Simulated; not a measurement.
# Magnetic order in a calculation of Fe₂C

Fe₂C, orthorhombic, space group Pnnm (No. 58). Collinear spins, r²SCAN. Red arrows stand for moments up, blue ones for moments down; the arrows' direction in space is only a way to draw them. Other atoms are drawn small. Thin lines mark a cell that repeats in the calculation.

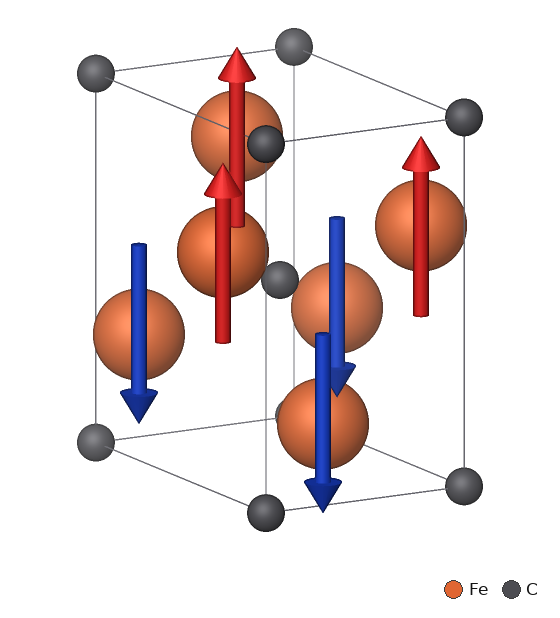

The Fe atoms carry 2.00 μB each, as the program attributes them to the atoms. Counted once each, as many moments point up as down, so the order is antiferromagnetic; the picture shows some atoms more than once. Seen from any one Fe atom, the one Fe at 2.59 Å is antiparallel; the one Fe at 2.63 Å is antiparallel; all four Fe at 2.70 Å are parallel. Whether this order is the lowest in energy takes runs of other orders to tell.

Run time: 1.7 min on 4 threads of Arm Neoverse V2, shared host (SCF, r2SCAN, spin-polarised, Fe2C, 6 atoms, k-mesh 8×8×12, cutoff 500 eV).
